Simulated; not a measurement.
Molecular dynamics, with input and output: MoSCl$_{4}$ (part 1 of 2)

- system: MoSCl$_{4}$, SMILES [S]=[Mo]([Cl])([Cl])([Cl])[Cl]
- method: RKS revPBE/def2-SVP

The geometry comes from this level: PBE0-D4/def2-TZVP.

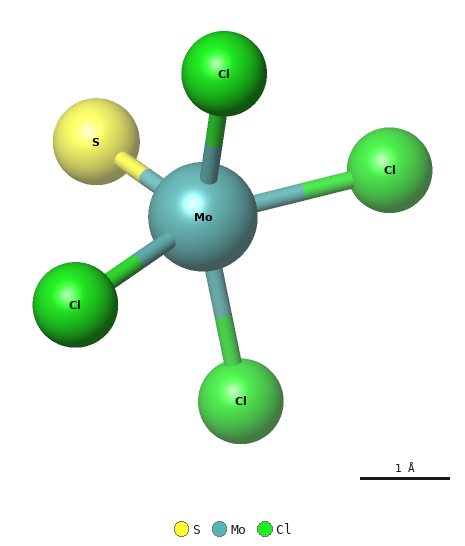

The input geometry (ball-and-stick view, seen at a tilt). Sticks mark near contacts. Bond lengths as drawn: Cl–Mo 2.28 Å and Mo–S 2.05 Å.

The input
```yaml
crystal:
  periodic: [false, false, false]
  atoms:
    - {symbol: S, position_ang: [-2.076969, -0.097052, 0.145984]}
    - {symbol: Mo, position_ang: [-0.029866, -0.012199, -0.004969]}
    - {symbol: Cl, position_ang: [0.722962, -1.079337, 1.859908]}
    - {symbol: Cl, position_ang: [0.535934, -1.902190, -1.141212]}
    - {symbol: Cl, position_ang: [0.351391, 1.101956, -1.953456]}
    - {symbol: Cl, position_ang: [0.538648, 1.924822, 1.047645]}
basis:
  gaussian: {orbitals: def2-SVP}
hamiltonian: {xc: {name: revPBE}}
md: {timestep: 1 fs, n_steps: 50, ensemble: nve, temperature: 300, initial_velocities: maxwell_boltzmann, seed: 971}
```

Run on 4 threads of Arm Neoverse V1, 23 GiB of memory available, shared host.

Launched with:
```bash
dft run in.yaml --threads 4 --pin off --events-out ev --progress --plain --max-ram 11315MiB
```

Output
```
Functional definition: revPBE
  name "revPBE"
  cite "Zhang & Yang, Phys. Rev. Lett. 80, 890 (1998) doi:10.1103/PhysRevLett.80.890"
  cite "Perdew, Burke & Ernzerhof, Phys. Rev. Lett. 77, 3865 (1996) doi:10.1103/PhysRevLett.77.3865"
  parameter kappa = 1.245
  parameter beta = 0.06672455060314922
  exchange = pbe_x(kappa = kappa, mu = beta*pi^2/3)
  correlation = pbe_c(beta = beta)
1288 factors; their error is unknown
mean field evaluation 1: about -62758.3193 eV, gradient 1.7e1 eV
mean field evaluation 2: about -62756.7122 eV, gradient 2.6e1 eV
mean field evaluation 4: about -62758.8924 eV, gradient 9.2e0 eV
mean field evaluation 8: about -62759.0555 eV, gradient 1.4e-1 eV
mean field evaluation 16: about -62759.0555 eV, gradient 4.5e-5 eV
mean field -62759.05550512 eV, -2306.3527501973 hartree, gradient 4.5e-5 eV, S^2 0.000000; 0 other end points of the search recorded, 0 dependent functions left out
the calculation of the forces begins
reference -62759.05559266 eV, -2306.3527534145 hartree; 49, 49 occupied and 72, 72 virtual orbitals, 1288 factors
md step     0: t =     0.00 fs  T =   300.0 K  F+E_penalty+E_count = -62759.05550512 eV  E_kin = 0.155112 eV  conserved = -62758.90039312 eV  (27 SCF iters)
these checks for a lower state are left out or cut short: starts, cluster_reference, orbital_swaps, neighbouring_geometries, increment
1288 factors; their error is unknown
mean field -62759.05350049 eV, -2306.3526765287 hartree, gradient 9.0e-6 eV, S^2 0.000000; 0 other end points of the search recorded, 0 dependent functions left out
the calculation of the forces begins
reference -62759.05358804 eV, -2306.3526797462 hartree; 49, 49 occupied and 72, 72 virtual orbitals, 1288 factors
md step     1: t =     1.00 fs  T =   296.1 K  F+E_penalty+E_count = -62759.05350049 eV  E_kin = 0.153111 eV  conserved = -62758.90038978 eV  (35 SCF iters)
[... from here on the SCF iterations and repeated set-up lines of each step are left out, up to the last step ...]
md step     2: t =     2.00 fs  T =   294.1 K  F+E_penalty+E_count = -62759.05243948 eV  E_kin = 0.152050 eV  conserved = -62758.90038953 eV  (35 SCF iters)
md step     3: t =     3.00 fs  T =   293.9 K  F+E_penalty+E_count = -62759.05232694 eV  E_kin = 0.151935 eV  conserved = -62758.90039232 eV  (35 SCF iters)
md step     4: t =     4.00 fs  T =   295.4 K  F+E_penalty+E_count = -62759.05311953 eV  E_kin = 0.152722 eV  conserved = -62758.90039785 eV  (36 SCF iters)
md step     5: t =     5.00 fs  T =   298.5 K  F+E_penalty+E_count = -62759.05472889 eV  E_kin = 0.154323 eV  conserved = -62758.90040585 eV  (36 SCF iters)
md step     6: t =     6.00 fs  T =   302.9 K  F+E_penalty+E_count = -62759.05702674 eV  E_kin = 0.156611 eV  conserved = -62758.90041582 eV  (36 SCF iters)
md step     7: t =     7.00 fs  T =   308.3 K  F+E_penalty+E_count = -62759.05985271 eV  E_kin = 0.159425 eV  conserved = -62758.90042728 eV  (35 SCF iters)
md step     8: t =     8.00 fs  T =   314.5 K  F+E_penalty+E_count = -62759.06302306 eV  E_kin = 0.162584 eV  conserved = -62758.90043950 eV  (36 SCF iters)
md step     9: t =     9.00 fs  T =   320.8 K  F+E_penalty+E_count = -62759.06634088 eV  E_kin = 0.165889 eV  conserved = -62758.90045186 eV  (36 SCF iters)
md step    10: t =    10.00 fs  T =   327.1 K  F+E_penalty+E_count = -62759.06960593 eV  E_kin = 0.169142 eV  conserved = -62758.90046372 eV  (36 SCF iters)
md step    11: t =    11.00 fs  T =   333.0 K  F+E_penalty+E_count = -62759.07262413 eV  E_kin = 0.172150 eV  conserved = -62758.90047460 eV  (36 SCF iters)
md step    12: t =    12.00 fs  T =   337.9 K  F+E_penalty+E_count = -62759.07521589 eV  E_kin = 0.174732 eV  conserved = -62758.90048414 eV  (36 SCF iters)
md step    13: t =    13.00 fs  T =   341.8 K  F+E_penalty+E_count = -62759.07722296 eV  E_kin = 0.176731 eV  conserved = -62758.90049221 eV  (36 SCF iters)
md step    14: t =    14.00 fs  T =   344.3 K  F+E_penalty+E_count = -62759.07851302 eV  E_kin = 0.178015 eV  conserved = -62758.90049824 eV  (36 SCF iters)
md step    15: t =    15.00 fs  T =   345.2 K  F+E_penalty+E_count = -62759.07898396 eV  E_kin = 0.178482 eV  conserved = -62758.90050217 eV  (54 SCF iters)
md step    16: t =    16.00 fs  T =   344.4 K  F+E_penalty+E_count = -62759.07856521 eV  E_kin = 0.178061 eV  conserved = -62758.90050412 eV  (36 SCF iters)
md step    17: t =    17.00 fs  T =   341.8 K  F+E_penalty+E_count = -62759.07721773 eV  E_kin = 0.176714 eV  conserved = -62758.90050416 eV  (36 SCF iters)
md step    18: t =    18.00 fs  T =   337.4 K  F+E_penalty+E_count = -62759.07493317 eV  E_kin = 0.174431 eV  conserved = -62758.90050262 eV  (36 SCF iters)
md step    19: t =    19.00 fs  T =   331.2 K  F+E_penalty+E_count = -62759.07173086 eV  E_kin = 0.171232 eV  conserved = -62758.90049925 eV  (36 SCF iters)
md step    20: t =    20.00 fs  T =   323.3 K  F+E_penalty+E_count = -62759.06765642 eV  E_kin = 0.167162 eV  conserved = -62758.90049474 eV  (36 SCF iters)
md step    21: t =    21.00 fs  T =   313.9 K  F+E_penalty+E_count = -62759.06277670 eV  E_kin = 0.162288 eV  conserved = -62758.90048911 eV  (36 SCF iters)
md step    22: t =    22.00 fs  T =   303.1 K  F+E_penalty+E_count = -62759.05717677 eV  E_kin = 0.156694 eV  conserved = -62758.90048248 eV  (36 SCF iters)
md step    23: t =    23.00 fs  T =   291.0 K  F+E_penalty+E_count = -62759.05095631 eV  E_kin = 0.150481 eV  conserved = -62758.90047527 eV  (36 SCF iters)
md step    24: t =    24.00 fs  T =   278.0 K  F+E_penalty+E_count = -62759.04422519 eV  E_kin = 0.143758 eV  conserved = -62758.90046764 eV  (36 SCF iters)
md step    25: t =    25.00 fs  T =   264.3 K  F+E_penalty+E_count = -62759.03710016 eV  E_kin = 0.136640 eV  conserved = -62758.90045983 eV  (36 SCF iters)
md step    26: t =    26.00 fs  T =   250.0 K  F+E_penalty+E_count = -62759.02970134 eV  E_kin = 0.129249 eV  conserved = -62758.90045207 eV  (36 SCF iters)
md step    27: t =    27.00 fs  T =   235.4 K  F+E_penalty+E_count = -62759.02214892 eV  E_kin = 0.121704 eV  conserved = -62758.90044446 eV  (36 SCF iters)
md step    28: t =    28.00 fs  T =   220.7 K  F+E_penalty+E_count = -62759.01456007 eV  E_kin = 0.114123 eV  conserved = -62758.90043670 eV  (36 SCF iters)
md step    29: t =    29.00 fs  T =   206.2 K  F+E_penalty+E_count = -62759.00704816 eV  E_kin = 0.106618 eV  conserved = -62758.90042990 eV  (36 SCF iters)
md step    30: t =    30.00 fs  T =   192.0 K  F+E_penalty+E_count = -62758.99971770 eV  E_kin = 0.099294 eV  conserved = -62758.90042373 eV  (36 SCF iters)
md step    31: t =    31.00 fs  T =   178.4 K  F+E_penalty+E_count = -62758.99266420 eV  E_kin = 0.092246 eV  conserved = -62758.90041822 eV  (36 SCF iters)
md step    32: t =    32.00 fs  T =   165.5 K  F+E_penalty+E_count = -62758.98597255 eV  E_kin = 0.085559 eV  conserved = -62758.90041370 eV  (36 SCF iters)
md step    33: t =    33.00 fs  T =   153.4 K  F+E_penalty+E_count = -62758.97971462 eV  E_kin = 0.079305 eV  conserved = -62758.90040975 eV  (36 SCF iters)
md step    34: t =    34.00 fs  T =   142.2 K  F+E_penalty+E_count = -62758.97394981 eV  E_kin = 0.073543 eV  conserved = -62758.90040670 eV  (36 SCF iters)
md step    35: t =    35.00 fs  T =   132.1 K  F+E_penalty+E_count = -62758.96872346 eV  E_kin = 0.068319 eV  conserved = -62758.90040474 eV  (36 SCF iters)
md step    36: t =    36.00 fs  T =   123.1 K  F+E_penalty+E_count = -62758.96406624 eV  E_kin = 0.063663 eV  conserved = -62758.90040353 eV  (36 SCF iters)
md step    37: t =    37.00 fs  T =   115.3 K  F+E_penalty+E_count = -62758.95999534 eV  E_kin = 0.059592 eV  conserved = -62758.90040334 eV  (36 SCF iters)
md step    38: t =    38.00 fs  T =   108.5 K  F+E_penalty+E_count = -62758.95651423 eV  E_kin = 0.056110 eV  conserved = -62758.90040430 eV  (36 SCF iters)
md step    39: t =    39.00 fs  T =   102.9 K  F+E_penalty+E_count = -62758.95361286 eV  E_kin = 0.053207 eV  conserved = -62758.90040568 eV  (36 SCF iters)
md step    40: t =    40.00 fs  T =    98.4 K  F+E_penalty+E_count = -62758.95127058 eV  E_kin = 0.050863 eV  conserved = -62758.90040751 eV  (36 SCF iters)
md step    41: t =    41.00 fs  T =    94.9 K  F+E_penalty+E_count = -62758.94945727 eV  E_kin = 0.049047 eV  conserved = -62758.90040986 eV  (36 SCF iters)
md step    42: t =    42.00 fs  T =    92.3 K  F+E_penalty+E_count = -62758.94813559 eV  E_kin = 0.047723 eV  conserved = -62758.90041292 eV  (37 SCF iters)
md step    43: t =    43.00 fs  T =    90.6 K  F+E_penalty+E_count = -62758.94726227 eV  E_kin = 0.046847 eV  conserved = -62758.90041575 eV  (37 SCF iters)
md step    44: t =    44.00 fs  T =    89.7 K  F+E_penalty+E_count = -62758.94679337 eV  E_kin = 0.046375 eV  conserved = -62758.90041863 eV  (37 SCF iters)
md step    45: t =    45.00 fs  T =    89.5 K  F+E_penalty+E_count = -62758.94668550 eV  E_kin = 0.046264 eV  conserved = -62758.90042123 eV  (42 SCF iters)
md step    46: t =    46.00 fs  T =    89.9 K  F+E_penalty+E_count = -62758.94689971 eV  E_kin = 0.046476 eV  conserved = -62758.90042340 eV  (37 SCF iters)
md step    47: t =    47.00 fs  T =    90.9 K  F+E_penalty+E_count = -62758.94740432 eV  E_kin = 0.046979 eV  conserved = -62758.90042498 eV  (37 SCF iters)
md step    48: t =    48.00 fs  T =    92.4 K  F+E_penalty+E_count = -62758.94817776 eV  E_kin = 0.047752 eV  conserved = -62758.90042582 eV  (37 SCF iters)
md step    49: t =    49.00 fs  T =    94.4 K  F+E_penalty+E_count = -62758.94921069 eV  E_kin = 0.048785 eV  conserved = -62758.90042577 eV  (37 SCF iters)
these checks for a lower state are left out or cut short: starts, cluster_reference, orbital_swaps, neighbouring_geometries, increment
1288 factors; their error is unknown
mean field -62758.95050772 eV, -2306.3488916143 hartree, gradient 9.5e-6 eV, S^2 0.000000; 0 other end points of the search recorded, 0 dependent functions left out
the calculation of the forces begins
reference -62758.95059509 eV, -2306.3488948250 hartree; 49, 49 occupied and 72, 72 virtual orbitals, 1288 factors
1288 factors; their error is unknown
mean field evaluation 416: about -62757.2168 eV, gradient 7.1e0 eV
mean field -62758.95050772 eV, -2306.3488916143 hartree, gradient 1.2e-5 eV, S^2 0.000000; 2 other end points of the search recorded, 0 dependent functions left out
the calculation of the forces begins
reference -62758.95059509 eV, -2306.3488948250 hartree; 49, 49 occupied and 72, 72 virtual orbitals, 1288 factors
md step    50: t =    50.00 fs  T =    96.9 K  F+E_penalty+E_count = -62758.95050772 eV  E_kin = 0.050083 eV  conserved = -62758.90042477 eV  (41 SCF iters)
```

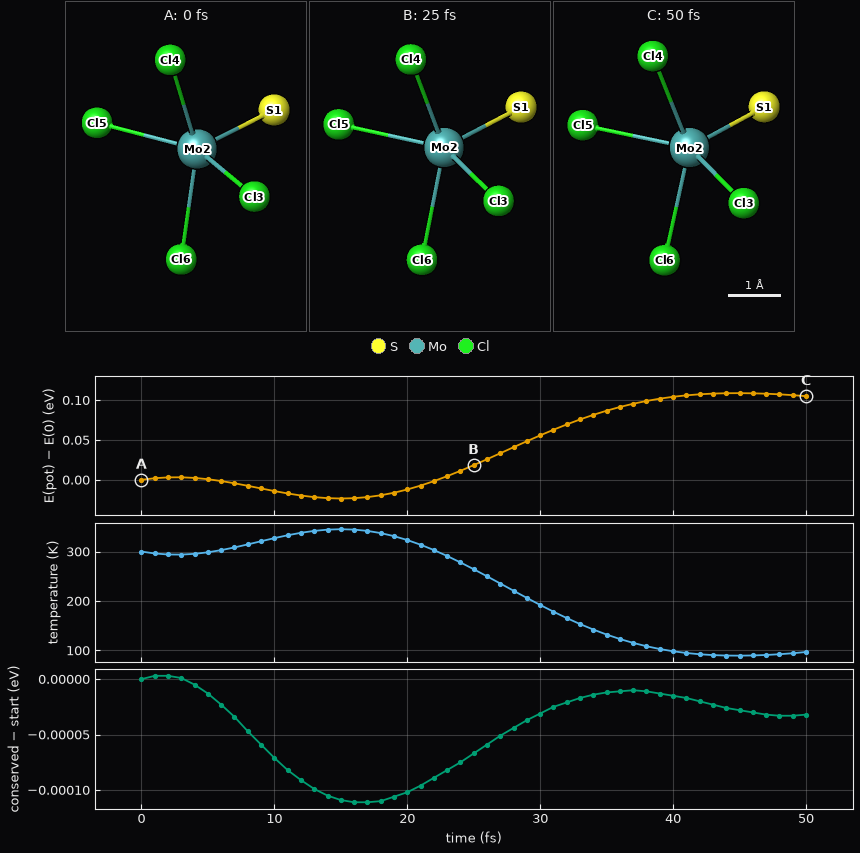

Frames of the molecular dynamics (ball-and-stick, seen at a tilt) above the curves, on which the letters mark them. The trajectory kept here has 51 frames over 50 fs. The temperature starts at 300 K, ranges from 89 to 345 K and averages 139 K over the second half. The potential energy ends 0.105 eV above its first value. The conserved quantity stays within 0.00011 eV. After an unweighted best fit of the last frame on the first, the root-mean-square displacement is 0.11 Å.

```
Total energy: -62758.95059509 eV, -2306.3488948250 hartree
Atom 0 at    -2.187797    -0.067498     0.099558 Å, force     0.148573    -0.128312     0.156770 eV/Å
Atom 1 at    -0.089264    -0.054438     0.030451 Å, force     1.555317     0.247193    -0.515688 eV/Å
Atom 2 at     0.816714    -1.072413     1.985236 Å, force    -0.607766     0.178594    -0.782482 eV/Å
Atom 3 at     0.594398    -1.928424    -1.259711 Å, force    -0.423276     0.476820     0.668983 eV/Å
Atom 4 at     0.392054     1.163355    -1.960752 Å, force    -0.324354    -0.424886     0.325936 eV/Å
Atom 5 at     0.606767     1.970332     0.994230 Å, force    -0.348494    -0.349410     0.146482 eV/Å
Dipole moment:    -0.284382    -0.046553     0.059451 e Å
```

Trajectory as extended XYZ (Å, eV, eV/Å), 51 frames, from step=0 to step=50
```
6
Properties=species:S:1:pos:R:3:forces:R:3 step=0 time_fs=0.0 energy=-62759.05550 temperature=300.0
S    -2.0770   -0.0971    0.1460   -1.4916  -0.0619   0.1099
Mo   -0.0299   -0.0122   -0.0050    0.8770   0.0364  -0.0646
Cl    0.7230   -1.0793    1.8599    0.2215  -0.3919   0.6849
Cl    0.5359   -1.9022   -1.1412    0.1531  -0.6925  -0.4110
Cl    0.3514    1.1020   -1.9535    0.0858   0.4047  -0.7076
Cl    0.5386    1.9248    1.0476    0.1542   0.7052   0.3883
6
Properties=species:S:1:pos:R:3:forces:R:3 step=1 time_fs=1.0 energy=-62759.05350 temperature=296.1
S    -2.0788   -0.0956    0.1443   -1.5036  -0.0687   0.1160
Mo   -0.0317   -0.0151   -0.0039    0.9104   0.1269  -0.0770
Cl    0.7255   -1.0777    1.8611    0.2117  -0.3985   0.6862
Cl    0.5367   -1.8982   -1.1419    0.1597  -0.7425  -0.4304
Cl    0.3529    1.1032   -1.9528    0.0754   0.3890  -0.6834
Cl    0.5404    1.9244    1.0450    0.1464   0.6939   0.3886
6
Properties=species:S:1:pos:R:3:forces:R:3 step=2 time_fs=2.0 energy=-62759.05244 temperature=294.1
S    -2.0812   -0.0942    0.1427   -1.4960  -0.0748   0.1206
Mo   -0.0334   -0.0179   -0.0028    0.9273   0.2165  -0.0869
Cl    0.7280   -1.0762    1.8625    0.2007  -0.4028   0.6836
Cl    0.5376   -1.8944   -1.1427    0.1657  -0.7890  -0.4480
Cl    0.3545    1.1046   -1.9522    0.0646   0.3713  -0.6561
Cl    0.5422    1.9242    1.0424    0.1377   0.6787   0.3868
6
Properties=species:S:1:pos:R:3:forces:R:3 step=3 time_fs=3.0 energy=-62759.05233 temperature=293.9
S    -2.0839   -0.0928    0.1411   -1.4687  -0.0800   0.1236
Mo   -0.0350   -0.0208   -0.0017    0.9278   0.3046  -0.0944
Cl    0.7306   -1.0749    1.8641    0.1886  -0.4050   0.6773
Cl    0.5385   -1.8909   -1.1437    0.1709  -0.8315  -0.4635
Cl    0.3560    1.1061   -1.9519    0.0533   0.3518  -0.6261
Cl    0.5440    1.9242    1.0400    0.1281   0.6601   0.3832
6
Properties=species:S:1:pos:R:3:forces:R:3 step=4 time_fs=4.0 energy=-62759.05312 temperature=295.4
S    -2.0871   -0.0914    0.1396   -1.4222  -0.0846   0.1253
Mo   -0.0366   -0.0236   -0.0007    0.9121   0.3907  -0.0997
Cl    0.7333   -1.0736    1.8659    0.1753  -0.4050   0.6670
Cl    0.5395   -1.8875   -1.1447    0.1752  -0.8698  -0.4769
Cl    0.3576    1.1076   -1.9518    0.0418   0.3306  -0.5936
Cl    0.5459    1.9244    1.0377    0.1178   0.6380   0.3778
6
Properties=species:S:1:pos:R:3:forces:R:3 step=5 time_fs=5.0 energy=-62759.05473 temperature=298.5
S    -2.0908   -0.0900    0.1381   -1.3574  -0.0886   0.1256
Mo   -0.0380   -0.0264    0.0004    0.8812   0.4743  -0.1029
Cl    0.7360   -1.0724    1.8678    0.1608  -0.4029   0.6530
Cl    0.5405   -1.8844   -1.1459    0.1786  -0.9035  -0.4878
Cl    0.3592    1.1093   -1.9517    0.0299   0.3078  -0.5588
Cl    0.5478    1.9247    1.0354    0.1068   0.6128   0.3709
6
Properties=species:S:1:pos:R:3:forces:R:3 step=6 time_fs=6.0 energy=-62759.05703 temperature=302.9
S    -2.0948   -0.0887    0.1366   -1.2753  -0.0922   0.1247
Mo   -0.0393   -0.0291    0.0014    0.8362   0.5548  -0.1044
Cl    0.7387   -1.0714    1.8700    0.1452  -0.3987   0.6352
Cl    0.5415   -1.8816   -1.1472    0.1809  -0.9323  -0.4961
Cl    0.3608    1.1110   -1.9519    0.0179   0.2836  -0.5220
Cl    0.5497    1.9253    1.0333    0.0951   0.5848   0.3626
6
Properties=species:S:1:pos:R:3:forces:R:3 step=7 time_fs=7.0 energy=-62759.05985 temperature=308.3
S    -2.0993   -0.0874    0.1352   -1.1776  -0.0955   0.1229
Mo   -0.0406   -0.0317    0.0024    0.7786   0.6318  -0.1044
Cl    0.7415   -1.0704    1.8723    0.1286  -0.3925   0.6137
Cl    0.5426   -1.8790   -1.1487    0.1821  -0.9561  -0.5016
Cl    0.3624    1.1129   -1.9522    0.0056   0.2581  -0.4836
Cl    0.5516    1.9259    1.0313    0.0828   0.5541   0.3530
6
Properties=species:S:1:pos:R:3:forces:R:3 step=8 time_fs=8.0 energy=-62759.06302 temperature=314.5
S    -2.1041   -0.0861    0.1338   -1.0660  -0.0985   0.1202
Mo   -0.0418   -0.0343    0.0034    0.7100   0.7049  -0.1032
Cl    0.7443   -1.0696    1.8747    0.1109  -0.3844   0.5888
Cl    0.5437   -1.8766   -1.1503    0.1820  -0.9746  -0.5042
Cl    0.3640    1.1148   -1.9526   -0.0068   0.2314  -0.4438
Cl    0.5536    1.9267    1.0293    0.0699   0.5211   0.3423
6
Properties=species:S:1:pos:R:3:forces:R:3 step=9 time_fs=9.0 energy=-62759.06634 temperature=320.8
S    -2.1092   -0.0849    0.1325   -0.9423  -0.1013   0.1168
Mo   -0.0429   -0.0369    0.0044    0.6323   0.7736  -0.1013
Cl    0.7472   -1.0689    1.8774    0.0922  -0.3745   0.5604
Cl    0.5449   -1.8745   -1.1520    0.1806  -0.9877  -0.5036
Cl    0.3656    1.1167   -1.9532   -0.0193   0.2038  -0.4029
Cl    0.5556    1.9277    1.0275    0.0566   0.4860   0.3306
6
Properties=species:S:1:pos:R:3:forces:R:3 step=10 time_fs=10.0 energy=-62759.06961 temperature=327.1
S    -2.1146   -0.0836    0.1311   -0.8088  -0.1041   0.1128
Mo   -0.0440   -0.0393    0.0054    0.5475   0.8376  -0.0988
Cl    0.7501   -1.0683    1.8802    0.0725  -0.3629   0.5289
Cl    0.5462   -1.8727   -1.1539    0.1779  -0.9952  -0.5000
Cl    0.3673    1.1187   -1.9538   -0.0319   0.1753  -0.3611
Cl    0.5576    1.9288    1.0257    0.0427   0.4492   0.3181
6
Properties=species:S:1:pos:R:3:forces:R:3 step=11 time_fs=11.0 energy=-62759.07262 temperature=333.0
S    -2.1202   -0.0824    0.1299   -0.6675  -0.1068   0.1085
Mo   -0.0450   -0.0417    0.0064    0.4578   0.8967  -0.0962
Cl    0.7530   -1.0677    1.8831    0.0520  -0.3497   0.4945
Cl    0.5475   -1.8712   -1.1559    0.1737  -0.9972  -0.4930
Cl    0.3688    1.1208   -1.9546   -0.0445   0.1462  -0.3187
Cl    0.5596    1.9300    1.0240    0.0286   0.4109   0.3050
6
Properties=species:S:1:pos:R:3:forces:R:3 step=12 time_fs=12.0 energy=-62759.07522 temperature=337.9
S    -2.1260   -0.0813    0.1286   -0.5205  -0.1095   0.1040
Mo   -0.0459   -0.0440    0.0074    0.3649   0.9504  -0.0937
Cl    0.7559   -1.0673    1.8861    0.0307  -0.3351   0.4572
Cl    0.5488   -1.8699   -1.1580    0.1680  -0.9936  -0.4828
Cl    0.3704    1.1229   -1.9554   -0.0571   0.1165  -0.2760
Cl    0.5616    1.9314    1.0225    0.0140   0.3713   0.2913
6
Properties=species:S:1:pos:R:3:forces:R:3 step=13 time_fs=13.0 energy=-62759.07722 temperature=341.8
S    -2.1320   -0.0802    0.1274   -0.3700  -0.1123   0.0994
Mo   -0.0468   -0.0462    0.0083    0.2710   0.9988  -0.0917
Cl    0.7588   -1.0669    1.8893    0.0087  -0.3193   0.4175
Cl    0.5502   -1.8689   -1.1603    0.1608  -0.9845  -0.4694
Cl    0.3720    1.1250   -1.9563   -0.0697   0.0865  -0.2332
Cl    0.5637    1.9328    1.0209   -0.0008   0.3308   0.2773
```
